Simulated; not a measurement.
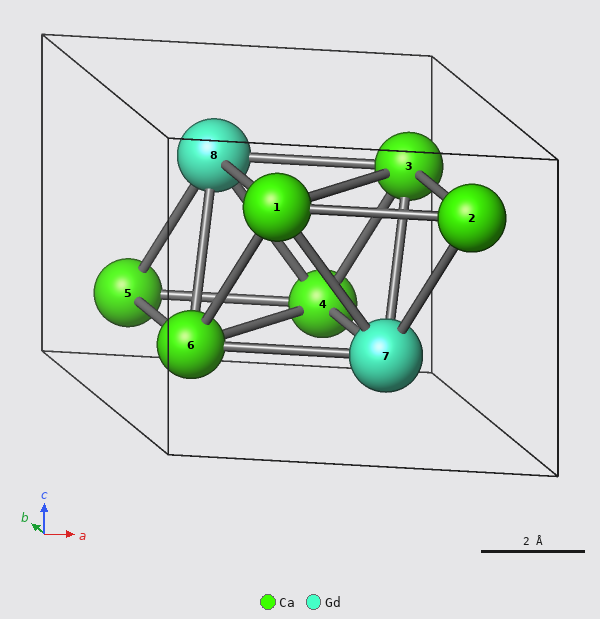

**Figure 1.** The starting structure (ball-and-stick view of the cell of the calculation, seen slightly off an axis; atoms are numbered from 1 in the order of the input). An atom can appear more than once, as a periodic image. Near neighbours in the periodic cell (some may lie outside the picture): Ca has 8 Ca at 3.89 to 3.93 Å and 4 Gd at 3.90 to 3.93 Å; Gd has 12 Ca at 3.90 to 3.93 Å.

## Run report: Ca3Gd, geometry relaxation (part 1 of 3)

The run: geometry relaxation of Ca3Gd (P6₃/mmc, 8 atoms in the cell). Method and program: DFT, PBE, plane waves, PAW, Ueff = 2 eV on Gd f, spin-polarised.

The structure derives from a Materials Project entry. Figures and captions count atoms from 1; the log counts them from 0 in places.

**The input**
```yaml
crystal:
  lattice:
    - [7.7933149101, 0.0, 0.0]
    - [-3.896657455, 6.7492086918, 0.0]
    - [0.0, 0.0, 6.4522682628]
  atoms:
    - { symbol: Ca, position: [0.333672048, 0.166836024, 0.75], spin: 0.16 }
    - { symbol: Ca, position: [0.833163976, 0.166836024, 0.75], spin: 0.16 }
    - { symbol: Ca, position: [0.833163976, 0.666327952, 0.75], spin: 0.16 }
    - { symbol: Ca, position: [0.666327952, 0.833163976, 0.25], spin: 0.16 }
    - { symbol: Ca, position: [0.166836024, 0.833163976, 0.25], spin: 0.16 }
    - { symbol: Ca, position: [0.166836024, 0.333672048, 0.25], spin: 0.16 }
    - { symbol: Gd, position: [0.6666666667, 0.3333333333, 0.25], spin: 8.22 }
    - { symbol: Gd, position: [0.3333333333, 0.6666666667, 0.75], spin: 8.22 }
basis:
  ecutwfc: 420
kpoints:
  mp_grid: { grid: [6, 6, 6] }
hamiltonian:
  xc: pbe
  hubbard: { sites: [{ species: Gd, l: f, u_eff: 2.0 }], double_counting: fll }
scf:
  occupations: { method: gaussian, width: 0.05 }
  lower_state_search: "off"
output:
  forces: true
  eigenvalues: true
  stress: true
magnetization:
  spin_polarized: true
relax:
  adjacent_minimum: "off"
  f_tol: 0.01
  max_steps: 50
  cell: { stress_tol: 0.1 }
```

Launch command:
```bash
dft run input.yaml --threads 8 --pin off --max-ram 14336MiB --backend cpu --events-out ev --progress --plain --runs-dir out
```

**Log**
```
Ca: projections on atomic orbitals take those of the free atom [Ne] 3s2 3p6 4s2, of charge +0.00 (hamiltonian.pseudopotentials.projection_atoms); the dataset's partial waves leave at most 2.9e-7 of an orbital's norm unspanned inside its sphere
Gd: projections on atomic orbitals take those of the free atom [Kr 4d10] 4f7 5s2 5p6 5d1 6s2, of charge +0.00 (hamiltonian.pseudopotentials.projection_atoms); the dataset's partial waves leave at most 2.5e-4 of an orbital's norm unspanned inside its sphere
Engine: dft, aarch64-unknown-linux-gnu
Pseudopotentials: kind: paw
Pseudopotential: Ca, paw, valence charge 10, recommended cutoff 420 eV (normal), Ca.paw
Pseudopotential: Gd, paw, valence charge 18, recommended cutoff 420 eV (normal), Gd.paw
Functional definition: PBE
  parameter kappa = 0.804
  parameter beta = 0.06672455060314922
  exchange = pbe_x(kappa = kappa, mu = beta*pi^2/3)
  correlation = pbe_c(beta = beta)
Crystal: 8 atoms, lattice volume = 339.381 Å³
Basis set: ecut = 420 eV, 6603 PW (Γ), exchange–correlation on 108×108×90 points (8 copies of the dense FFT grid, shifted against one another)
Bands: 69, of which v1, the nominal top of the filled ones, is band 48 counted from 1 (47 counted from 0)
Symmetry: 24 space group operations
Space group: P63/mmc (ITA 194), of the structure as read, at distance tolerance 7.0e-5 Å
Magnetic group: BNS 194.263 (UNI 1493), of the structure as read, at distance tolerance 7.0e-5 Å
k-points: 28 of 216
Non-local potential: Ca, projectors of the file, l = 0: 3, l = 1: 2, l = 2: 2
Non-local potential: Gd, projectors of the file, l = 0: 3, l = 1: 2, l = 2: 2, l = 3: 3
PAW form: soft (Blöchl's): semilocal exchange-correlation on the pseudo side does not see the compensation charge
PAW one-centre angular grid: Ca, 110 points (default); XC on 64 Gauss nodes
PAW one-centre angular grid: Gd, 590 points (default); XC on 64 Gauss nodes
Initial density: superposition of atomic densities (chi_scale 0.1, normalization cell)
Starting moments: Σ|m| = 17.4 μB on 8 of 8 sites
Initial wavefunctions: pseudopotential atomic-orbital guess
Functional: x = pbe(κ = 0.804, μ = 0.2195149727645171), c = pbe(β = 0.06672455060314922)
iter 1 solved again at ethr=2.75e-3 eV; its pass at ethr=3.10e-3 eV (dr2=2.64e0 eV) is discarded
SCF iter   1: F=—  HF=-29559.806467 eV  |F-HF|=—  |Δ(HF+E_count)|=         —  Δρ=1.15e-1 (↑9.05e-2 ↓1.15e-1)  dr2=2.67e0  dr2_m=3.28e1  M=17.761 μB ∫|m|=17.815 μB  β_m=0.30  ethr=2.75e-3  ⟨swp⟩=1.0  Hψ=24246  notcnv=0
preconditioner: auto → Kerker (q_TF=auto, 2.210 Å⁻¹)  [metal: Δε(μ)=0.006 eV  Ē_g=3.788 eV  σ=0.050 eV  W_gap=0.07  n_scr=70 (ndim 8)  ℏωp=11.4 eV  f_vac=0.000  D(μ)=12.11/eV (n_scr^D=94)]
spin=Collinear: Kerker preconditioning applied to the charge; magnetization (m = ρ↑ − ρ↓) channel mixes plain (no charge-response kernel on spin).
SCF iter   2: F=—  HF=-29561.820022 eV  |F-HF|=—  |Δ(HF+E_count)|=    2.01e0  Δρ=8.08e-2 (↑6.88e-2 ↓8.08e-2)  dr2=7.70e-1  dr2_m=1.74e1  M=17.788 μB ∫|m|=17.867 μB  β_m=0.30  ethr=2.75e-3  ⟨swp⟩=3.2  Hψ=7631  notcnv=0
SCF iter   3: F=—  HF=-29563.182268 eV  |F-HF|=—  |Δ(HF+E_count)|=    1.36e0  Δρ=5.24e-2 (↑5.24e-2 ↓3.75e-2)  dr2=1.33e0  dr2_m=6.21e0  M=16.859 μB ∫|m|=16.956 μB  β_m=0.30  ethr=8.02e-4  ⟨swp⟩=3.6  Hψ=8811  notcnv=0  defer=105
SCF iter   4: F=—  HF=-29564.009297 eV  |F-HF|=—  |Δ(HF+E_count)|=   8.27e-1  Δρ=4.73e-2 (↑3.40e-2 ↓4.73e-2)  dr2=9.99e-1  dr2_m=5.11e0  M=17.600 μB ∫|m|=17.705 μB  β_m=0.30  ethr=8.02e-4  ⟨swp⟩=4.2  Hψ=8811  notcnv=0  defer=166
SCF iter   5: F=—  HF=-29564.854860 eV  |F-HF|=—  |Δ(HF+E_count)|=   8.46e-1  Δρ=3.60e-2 (↑1.96e-2 ↓3.60e-2)  dr2=1.44e0  dr2_m=2.33e0  M=17.487 μB ∫|m|=17.624 μB  β_m=0.30  ethr=8.02e-4  ⟨swp⟩=4.3  Hψ=8771  notcnv=0  defer=288
SCF iter   6: F=—  HF=-29564.419992 eV  |F-HF|=—  |Δ(HF+E_count)|=   4.35e-1  Δρ=2.49e-2 (↑1.73e-2 ↓2.49e-2)  dr2=3.45e-1  dr2_m=1.37e0  M=17.578 μB ∫|m|=17.723 μB  β_m=0.30  ethr=8.02e-4  ⟨swp⟩=4.6  Hψ=9694  notcnv=0  defer=347
SCF iter   7: F=—  HF=-29564.434371 eV  |F-HF|=—  |Δ(HF+E_count)|=   1.44e-2  Δρ=1.72e-2 (↑1.35e-2 ↓1.72e-2)  dr2=8.00e-2  dr2_m=7.28e-1  M=17.606 μB ∫|m|=17.763 μB  β_m=0.30  ethr=3.59e-4  ⟨swp⟩=3.6  Hψ=6618  notcnv=0  defer=334
SCF iter   8: F=—  HF=-29564.487882 eV  |F-HF|=—  |Δ(HF+E_count)|=   5.35e-2  Δρ=1.24e-2 (↑9.45e-3 ↓1.24e-2)  dr2=4.23e-2  dr2_m=3.68e-1  M=17.607 μB ∫|m|=17.773 μB  β_m=0.30  ethr=8.33e-5  ⟨swp⟩=2.0  Hψ=4691  notcnv=0  defer=334
SCF iter   9: F=—  HF=-29564.523870 eV  |F-HF|=—  |Δ(HF+E_count)|=   3.60e-2  Δρ=9.20e-3 (↑6.29e-3 ↓9.20e-3)  dr2=4.29e-2  dr2_m=1.85e-1  M=17.601 μB ∫|m|=17.777 μB  β_m=0.30  ethr=4.40e-5  ⟨swp⟩=1.6  Hψ=4163  notcnv=0  defer=334
SCF iter  10: F=—  HF=-29564.531083 eV  |F-HF|=—  |Δ(HF+E_count)|=   7.21e-3  Δρ=6.31e-3 (↑4.85e-3 ↓6.31e-3)  dr2=1.03e-2  dr2_m=9.63e-2  M=17.610 μB ∫|m|=17.793 μB  β_m=0.30  ethr=4.40e-5  ⟨swp⟩=2.4  Hψ=4904  notcnv=0  defer=334
Mixer restart at iter 10: flushing history
spin-set hold released at iteration 10 (site moments contracting): the magnetisation degrees of freedom join the quasi-Newton model from the next iteration; the mixer history was flushed
SCF iter  11: F=—  HF=-29564.537209 eV  |F-HF|=—  |Δ(HF+E_count)|=   6.13e-3  Δρ=4.25e-3 (↑3.75e-3 ↓4.25e-3)  dr2=1.24e-3  dr2_m=4.97e-2  M=17.613 μB ∫|m|=17.803 μB  β_m=0.65  ethr=1.08e-5  ⟨swp⟩=2.3  Hψ=6456  notcnv=0  defer=334
SCF iter  12: F=—  HF=-29564.555705 eV  |F-HF|=—  |Δ(HF+E_count)|=   1.85e-2  Δρ=8.07e-4 (↑8.07e-4 ↓7.83e-4)  dr2=1.12e-2  dr2_m=9.42e-5  M=17.611 μB ∫|m|=17.828 μB  β_m=0.52  ethr=1.29e-6  ⟨swp⟩=3.4  Hψ=7797  notcnv=0  defer=334
SCF iter  13: F=—  HF=-29564.549721 eV  |F-HF|=—  |Δ(HF+E_count)|=   5.98e-3  Δρ=1.95e-4 (↑1.95e-4 ↓1.34e-4)  dr2=2.72e-4  dr2_m=5.86e-5  M=17.622 μB ∫|m|=17.841 μB  β_m=0.76  ethr=1.29e-6  ⟨swp⟩=3.0  Hψ=7546  notcnv=0  defer=334
SCF iter  14: F=—  HF=-29564.550145 eV  |F-HF|=—  |Δ(HF+E_count)|=   4.24e-4  Δρ=1.41e-4 (↑1.41e-4 ↓7.36e-5)  dr2=1.04e-4  dr2_m=3.01e-5  M=17.632 μB ∫|m|=17.858 μB  β_m=0.88  ethr=2.84e-7  ⟨swp⟩=2.1  Hψ=4554  notcnv=0  defer=330
SCF iter  15: F=—  HF=-29564.550503 eV  |F-HF|=—  |Δ(HF+E_count)|=   3.58e-4  Δρ=8.15e-5 (↑8.15e-5 ↓3.89e-5)  dr2=5.23e-5  dr2_m=8.63e-6  M=17.645 μB ∫|m|=17.879 μB  β_m=0.94  ethr=1.08e-7  ⟨swp⟩=2.6  Hψ=6445  notcnv=0  defer=330
SCF iter  16: F=—  HF=-29564.550830 eV  |F-HF|=—  |Δ(HF+E_count)|=   3.27e-4  Δρ=2.01e-5 (↑2.01e-5 ↓1.63e-5)  dr2=2.99e-6  dr2_m=6.75e-7  M=17.656 μB ∫|m|=17.897 μB  β_m=0.97  ethr=5.44e-8  ⟨swp⟩=3.5  Hψ=7053  notcnv=0  defer=330
SCF iter  17: F=—  HF=-29564.550837 eV  |F-HF|=—  |Δ(HF+E_count)|=   6.71e-6  Δρ=5.42e-6 (↑3.06e-6 ↓5.42e-6)  dr2=2.13e-7  dr2_m=3.47e-8  M=17.660 μB ∫|m|=17.903 μB  β_m=0.99  ethr=3.11e-9  ⟨swp⟩=3.0  Hψ=6730  notcnv=0  defer=330
SCF iter  18: F=-29564.550837 eV  HF=-29564.550837 eV  |F-HF|=7.41e-8  |Δ(HF+E_count)|=   2.75e-7  Δρ=2.89e-6 (↑1.58e-6 ↓2.89e-6)  dr2=5.36e-8  dr2_m=1.14e-8  M=17.661 μB ∫|m|=17.903 μB  ethr=1.04e-10  ⟨swp⟩=15.2  Hψ=20855  notcnv=0
SCF 1 converged in 18 iterations: F = -29564.550837 eV  dr2 = 5.36e-8
  greatest PAW one-centre occupation: 0.999 electrons in one spin orbital (limit 2), on the Gd atom at site 7 (counted from 0), in its partial waves of l = 0
relax step   1: F+E_penalty+E_count = -29564.55083708 eV  Δ(F+E_penalty+E_count) = +0.000e0 eV  max|allowed force component| = 1.387e-1 eV/Å  Δτ_max = 0.0000 Å  P = -1.384 GPa  Ω = 339.381 Å³  (18 SCF iters, dr2 threshold 1.00e-7 eV, accepted)
Crystal: 8 atoms, lattice volume = 324.722 Å³
Basis set: ecut = 420 eV, 6351 PW (Γ), exchange–correlation on 108×108×90 points (8 copies of the dense FFT grid, shifted against one another)
Initial density: handed on by an earlier stage of this run
Starting moments: Σ|m| = 17.4 μB on 8 of 8 sites; this step starts from the density that it was given
Initial wavefunctions: those handed on with the density
iter 1 solved again at ethr=4.74e-5 eV; its pass at ethr=3.10e-3 eV (dr2=4.55e-2 eV) is discarded
SCF iter   1: F=—  HF=-29564.660054 eV  |F-HF|=—  |Δ(HF+E_count)|=         —  Δρ=4.22e-3 (↑2.81e-3 ↓4.22e-3)  dr2=4.69e-2  dr2_m=3.50e-2  M=17.661 μB ∫|m|=17.876 μB  β_m=0.30  ethr=4.74e-5  ⟨swp⟩=2.1  Hψ=21788  notcnv=0
preconditioner: auto → Kerker (q_TF=auto, 2.227 Å⁻¹)  [metal: Δε(μ)=0.004 eV  Ē_g=4.600 eV  σ=0.050 eV  W_gap=0.05  n_scr=70 (ndim 8)  ℏωp=11.7 eV  f_vac=0.000  D(μ)=12.42/eV (n_scr^D=94)]
spin=Collinear: Kerker preconditioning applied to the charge; magnetization (m = ρ↑ − ρ↓) channel mixes plain (no charge-response kernel on spin).
SCF iter   2: F=—  HF=-29564.663182 eV  |F-HF|=—  |Δ(HF+E_count)|=   3.13e-3  Δρ=2.98e-3 (↑2.24e-3 ↓2.98e-3)  dr2=2.84e-2  dr2_m=1.93e-2  M=17.659 μB ∫|m|=17.872 μB  β_m=0.65  ethr=4.74e-5  ⟨swp⟩=1.5  Hψ=4379  notcnv=0
SCF iter   3: F=—  HF=-29564.668050 eV  |F-HF|=—  |Δ(HF+E_count)|=   4.87e-3  Δρ=3.65e-4 (↑2.79e-4 ↓3.65e-4)  dr2=2.33e-3  dr2_m=4.95e-5  M=17.652 μB ∫|m|=17.861 μB  β_m=0.55  ethr=2.95e-5  ⟨swp⟩=2.2  Hψ=7416  notcnv=0
SCF iter   4: F=—  HF=-29564.666920 eV  |F-HF|=—  |Δ(HF+E_count)|=   1.13e-3  Δρ=1.82e-4 (↑1.13e-4 ↓1.82e-4)  dr2=4.02e-4  dr2_m=3.91e-5  M=17.653 μB ∫|m|=17.861 μB  β_m=0.77  ethr=2.43e-6  ⟨swp⟩=2.1  Hψ=7168  notcnv=0
SCF iter   5: F=—  HF=-29564.667129 eV  |F-HF|=—  |Δ(HF+E_count)|=   2.09e-4  Δρ=3.52e-5 (↑3.52e-5 ↓3.29e-5)  dr2=3.17e-5  dr2_m=1.38e-6  M=17.657 μB ∫|m|=17.865 μB  β_m=0.78  ethr=4.19e-7  ⟨swp⟩=2.0  Hψ=5281  notcnv=0
SCF iter   6: F=—  HF=-29564.667134 eV  |F-HF|=—  |Δ(HF+E_count)|=   5.70e-6  Δρ=2.05e-5 (↑2.05e-5 ↓1.51e-5)  dr2=4.68e-6  dr2_m=5.50e-7  M=17.659 μB ∫|m|=17.867 μB  β_m=0.89  ethr=3.30e-8  ⟨swp⟩=2.1  Hψ=4809  notcnv=0
SCF iter   7: F=-29564.667141 eV  HF=-29564.667140 eV  |F-HF|=2.27e-7  |Δ(HF+E_count)|=   6.00e-6  Δρ=8.49e-6 (↑8.49e-6 ↓4.43e-6)  dr2=4.85e-7  dr2_m=7.96e-8  M=17.660 μB ∫|m|=17.869 μB  ethr=8.33e-10  ⟨swp⟩=10.6  Hψ=20442  notcnv=0
SCF 2 converged in 7 iterations: F = -29564.667141 eV  dr2 = 4.85e-7
relax step   2: F+E_penalty+E_count = -29564.66714056 eV  Δ(F+E_penalty+E_count) = -1.163e-1 eV  max|allowed force component| = 4.197e-2 eV/Å  Δτ_max = 0.0279 Å  P = -0.589 GPa  Ω = 324.722 Å³  energy of the carried Pulay correction = +1.093e-3 eV  (7 SCF iters, dr2 threshold 8.00e-7 eV, accepted)
Crystal: 8 atoms, lattice volume = 314.315 Å³
Basis set: ecut = 420 eV, 6219 PW (Γ), exchange–correlation on 108×108×90 points (8 copies of the dense FFT grid, shifted against one another)
iter 1 solved again at ethr=1.58e-5 eV; its pass at ethr=3.10e-3 eV (dr2=1.52e-2 eV) is discarded
SCF iter   1: F=—  HF=-29564.683038 eV  |F-HF|=—  |Δ(HF+E_count)|=         —  Δρ=3.25e-3 (↑2.17e-3 ↓3.25e-3)  dr2=1.62e-2  dr2_m=2.05e-2  M=17.648 μB ∫|m|=17.851 μB  β_m=0.30  ethr=1.58e-5  ⟨swp⟩=2.9  Hψ=23033  notcnv=0
preconditioner: auto → Kerker (q_TF=auto, 2.239 Å⁻¹)  [metal: Δε(μ)=0.010 eV  Ē_g=4.616 eV  σ=0.050 eV  W_gap=0.11  n_scr=58 (ndim 8)  ℏωp=11.8 eV  f_vac=0.000  D(μ)=13.15/eV (n_scr^D=118)]
spin=Collinear: Kerker preconditioning applied to the charge; magnetization (m = ρ↑ − ρ↓) channel mixes plain (no charge-response kernel on spin).
SCF iter   2: F=—  HF=-29564.685707 eV  |F-HF|=—  |Δ(HF+E_count)|=   2.67e-3  Δρ=2.30e-3 (↑1.72e-3 ↓2.30e-3)  dr2=9.17e-3  dr2_m=1.13e-2  M=17.645 μB ∫|m|=17.849 μB  β_m=0.65  ethr=1.58e-5  ⟨swp⟩=2.3  Hψ=5478  notcnv=0
SCF iter   3: F=—  HF=-29564.689857 eV  |F-HF|=—  |Δ(HF+E_count)|=   4.15e-3  Δρ=2.88e-4 (↑1.72e-4 ↓2.88e-4)  dr2=9.23e-4  dr2_m=4.99e-5  M=17.636 μB ∫|m|=17.843 μB  β_m=0.56  ethr=9.55e-6  ⟨swp⟩=2.1  Hψ=7250  notcnv=0
SCF iter   4: F=—  HF=-29564.689457 eV  |F-HF|=—  |Δ(HF+E_count)|=   4.00e-4  Δρ=1.03e-4 (↑7.50e-5 ↓1.03e-4)  dr2=1.74e-4  dr2_m=1.12e-5  M=17.636 μB ∫|m|=17.844 μB  β_m=0.78  ethr=9.62e-7  ⟨swp⟩=2.1  Hψ=7143  notcnv=0
SCF iter   5: F=—  HF=-29564.689679 eV  |F-HF|=—  |Δ(HF+E_count)|=   2.22e-4  Δρ=2.99e-5 (↑2.99e-5 ↓2.32e-5)  dr2=1.26e-5  dr2_m=1.11e-6  M=17.638 μB ∫|m|=17.848 μB  β_m=0.84  ethr=1.81e-7  ⟨swp⟩=2.0  Hψ=5283  notcnv=0
SCF iter   6: F=—  HF=-29564.689688 eV  |F-HF|=—  |Δ(HF+E_count)|=   8.60e-6  Δρ=1.83e-5 (↑1.83e-5 ↓1.01e-5)  dr2=2.57e-6  dr2_m=4.01e-7  M=17.640 μB ∫|m|=17.850 μB  β_m=0.92  ethr=1.31e-8  ⟨swp⟩=2.1  Hψ=5485  notcnv=0
SCF iter   7: F=-29564.689692 eV  HF=-29564.689692 eV  |F-HF|=1.15e-7  |Δ(HF+E_count)|=   4.75e-6  Δρ=5.94e-6 (↑5.94e-6 ↓2.79e-6)  dr2=1.93e-7  dr2_m=4.14e-8  M=17.641 μB ∫|m|=17.852 μB  ethr=8.33e-10  ⟨swp⟩=9.9  Hψ=20288  notcnv=0
SCF 3 converged in 7 iterations: F = -29564.689692 eV  dr2 = 1.93e-7
relax step   3: F+E_penalty+E_count = -29564.68969237 eV  Δ(F+E_penalty+E_count) = -2.255e-2 eV  max|allowed force component| = 6.848e-3 eV/Å  Δτ_max = 0.0124 Å  P = +0.084 GPa  Ω = 314.315 Å³  energy of the carried Pulay correction = +1.898e-3 eV  (7 SCF iters, dr2 threshold 8.00e-7 eV, accepted)
Crystal: 8 atoms, lattice volume = 315.556 Å³
iter 1 solved again at ethr=2.59e-7 eV; its pass at ethr=3.10e-3 eV (dr2=2.49e-4 eV) is discarded
SCF iter   1: F=—  HF=-29564.689690 eV  |F-HF|=—  |Δ(HF+E_count)|=         —  Δρ=3.85e-4 (↑2.56e-4 ↓3.85e-4)  dr2=2.84e-4  dr2_m=2.85e-4  M=17.645 μB ∫|m|=17.856 μB  β_m=0.30  ethr=2.59e-7  ⟨swp⟩=3.0  Hψ=19820  notcnv=0
preconditioner: auto → Kerker (q_TF=auto, 2.237 Å⁻¹)  [metal: Δε(μ)=0.002 eV  Ē_g=4.619 eV  σ=0.050 eV  W_gap=0.02  n_scr=70 (ndim 8)  ℏωp=11.8 eV  f_vac=0.000  D(μ)=13.36/eV (n_scr^D=118)]
spin=Collinear: Kerker preconditioning applied to the charge; magnetization (m = ρ↑ − ρ↓) channel mixes plain (no charge-response kernel on spin).
SCF iter   2: F=—  HF=-29564.689729 eV  |F-HF|=—  |Δ(HF+E_count)|=   3.84e-5  Δρ=2.71e-4 (↑2.04e-4 ↓2.71e-4)  dr2=1.63e-4  dr2_m=1.56e-4  M=17.645 μB ∫|m|=17.857 μB  β_m=0.65  ethr=2.59e-7  ⟨swp⟩=1.9  Hψ=4995  notcnv=0
SCF iter   3: F=—  HF=-29564.689777 eV  |F-HF|=—  |Δ(HF+E_count)|=   4.80e-5  Δρ=3.77e-5 (↑2.38e-5 ↓3.77e-5)  dr2=1.81e-5  dr2_m=6.11e-7  M=17.647 μB ∫|m|=17.859 μB  β_m=0.55  ethr=1.70e-7  ⟨swp⟩=2.0  Hψ=6550  notcnv=0
SCF iter   4: F=—  HF=-29564.689968 eV  |F-HF|=—  |Δ(HF+E_count)|=   1.91e-4  Δρ=1.28e-5 (↑9.02e-6 ↓1.28e-5)  dr2=2.82e-6  dr2_m=1.72e-7  M=17.647 μB ∫|m|=17.859 μB  β_m=0.77  ethr=1.89e-8  ⟨swp⟩=2.0  Hψ=6565  notcnv=0
SCF iter   5: F=—  HF=-29564.689968 eV  |F-HF|=—  |Δ(HF+E_count)|=   4.27e-8  Δρ=2.84e-6 (↑2.84e-6 ↓2.68e-6)  dr2=1.46e-7  dr2_m=6.19e-9  M=17.647 μB ∫|m|=17.858 μB  β_m=0.81  ethr=2.94e-9  ⟨swp⟩=2.0  Hψ=5292  notcnv=0
SCF iter   6: F=—  HF=-29564.689968 eV  |F-HF|=—  |Δ(HF+E_count)|=   3.62e-8  Δρ=1.42e-6 (↑1.42e-6 ↓1.14e-6)  dr2=2.91e-8  dr2_m=2.60e-9  M=17.647 μB ∫|m|=17.858 μB  β_m=0.90  ethr=2.82e-11  ⟨swp⟩=7.7  Hψ=17410  notcnv=0
SCF iter   7: F=-29564.689968 eV  HF=-29564.689968 eV  |F-HF|=2.33e-9  |Δ(HF+E_count)|=   2.84e-8  Δρ=6.78e-7 (↑6.78e-7 ↓4.63e-7)  dr2=3.94e-9  dr2_m=6.28e-10  M=17.647 μB ∫|m|=17.858 μB  ethr=2.82e-11  ⟨swp⟩=5.1  Hψ=12596  notcnv=0
SCF 4 converged in 7 iterations: F = -29564.689968 eV  dr2 = 3.94e-9
relax step   4: F+E_penalty+E_count = -29564.68996777 eV  Δ(F+E_penalty+E_count) = -2.754e-4 eV  max|allowed force component| = 2.859e-4 eV/Å  Δτ_max = 0.0017 Å  P = -0.001 GPa  Ω = 315.556 Å³  energy of the carried Pulay correction = +1.801e-3 eV  (7 SCF iters, dr2 threshold 2.71e-8 eV, accepted)
Initial wavefunctions: pseudopotential atomic-orbital guess (no wavefunctions were taken with the density)
iter 1 solved again at ethr=9.16e-7 eV; its pass at ethr=3.10e-3 eV (dr2=8.79e-4 eV) is discarded
```

Cost: the run behind this (8 atoms in its input) needed 65 s of wall time on 8 threads of Arm Neoverse V2, with a peak memory of 2 GiB. The host was shared, so the time is rough. The program was a development build.
